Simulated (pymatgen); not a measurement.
# X-ray and neutron powder patterns of RbFeF₄

RbFeF₄, tetragonal, space group P4/mmm (No. 123), with a = 3.894 Å and c = 6.378 Å (computed by DFT). Both patterns were computed from this one structure by kinematic theory, for Ag Kα radiation (0.5609 Å) and neutrons of 1.5402 Å (nuclear scattering alone). The axis d doesn’t depend on the wavelength, so lines of the same planes stand at the same place.

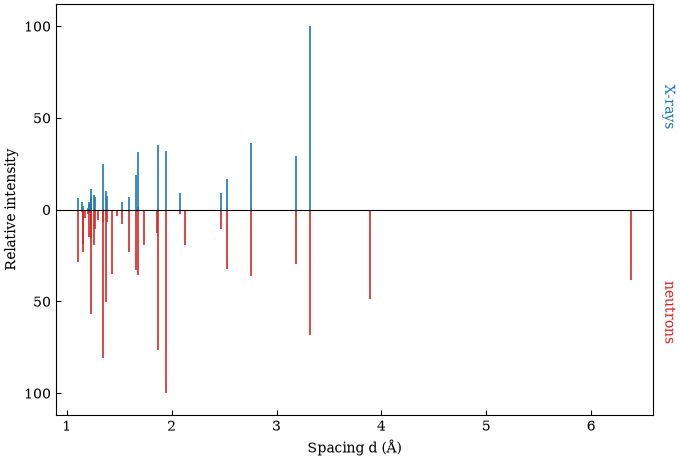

In the range that both cover, (101) (d = 3.324 Å) is the strongest line with X-rays and (200) (d = 1.947 Å) with neutrons. (200) goes from 32 % with X-rays to 100 % with neutrons. (101) goes from 100 % with X-rays to 68 % with neutrons. X-rays scatter from electrons, so Rb with 37 of them outweighs F with 9, and the atoms' scattering falls off towards small d. Neutrons scatter from nuclei, without such a fall-off, and with scattering lengths that have nothing to do with the number of electrons: 7.1 fm for Rb, 9.4 fm for Fe and 5.7 fm for F. The X-ray pattern was computed with the atoms at rest, the neutron pattern with B factors of 0.6 to 0.8 Å². Both patterns are scaled to their strongest line in the range shown; lines under about 1 % are missing. The structure is taken as given: this run doesn't tell whether it is the form that the compound takes at room conditions.

Run times and hardware (pymatgen, RbFeF4), all on 1 thread of Arm Neoverse V2, shared host:

| run | wall time |
| --- | --- |
| X-ray powder pattern | 1.2 s |
| neutron powder pattern | 1.3 s |
